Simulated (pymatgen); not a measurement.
# CaO seen with X-rays and with neutrons

Lime (CaO) in the cubic space group Fm3̄m, a = 4.813 Å. Both patterns were computed from this one structure by kinematic theory, for Co Kα radiation (1.7903 Å) and neutrons of 1 Å (nuclear scattering alone). The axis Q = 4π sin θ/λ doesn’t depend on the wavelength, so lines of the same planes stand at the same place.

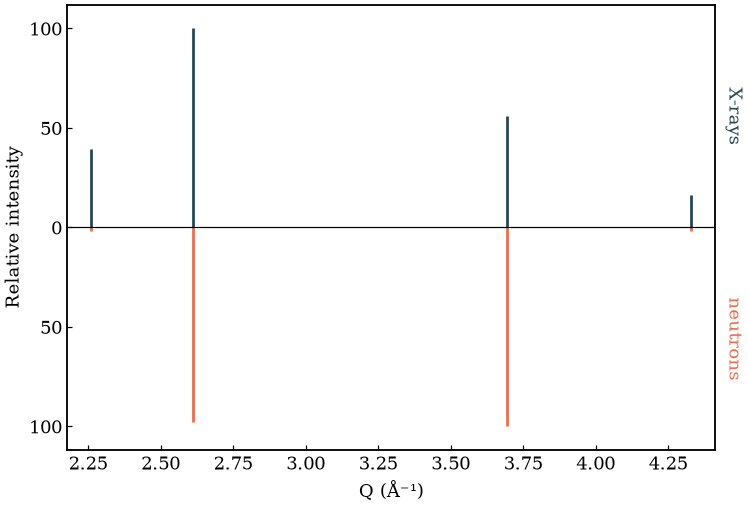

In the range that both cover, (200) (d = 2.406 Å) is the strongest line with X-rays and (220) (d = 1.702 Å) with neutrons. (220) goes from 56 % with X-rays to 100 % with neutrons. (111) goes from 39 % with X-rays to 2 % with neutrons. X-rays scatter from electrons, so Ca with 20 of them outweighs O with 8, and the atoms' scattering falls off towards high Q. Neutrons scatter from nuclei, without such a fall-off, and with scattering lengths that have nothing to do with the number of electrons: 4.7 fm for Ca and 5.8 fm for O. The X-ray pattern was computed with B factors of 0.3 to 0.5 Å², the neutron pattern with the atoms at rest. Both patterns are scaled to their strongest line in the range shown; lines under about 0.5 % are missing.

Measured cost of the runs behind these results (pymatgen, CaO), all on 1 thread of Arm Neoverse N1, shared host:

| run | wall time |
| --- | --- |
| X-ray powder pattern | 2.5 s |
| neutron powder pattern | 2.6 s |
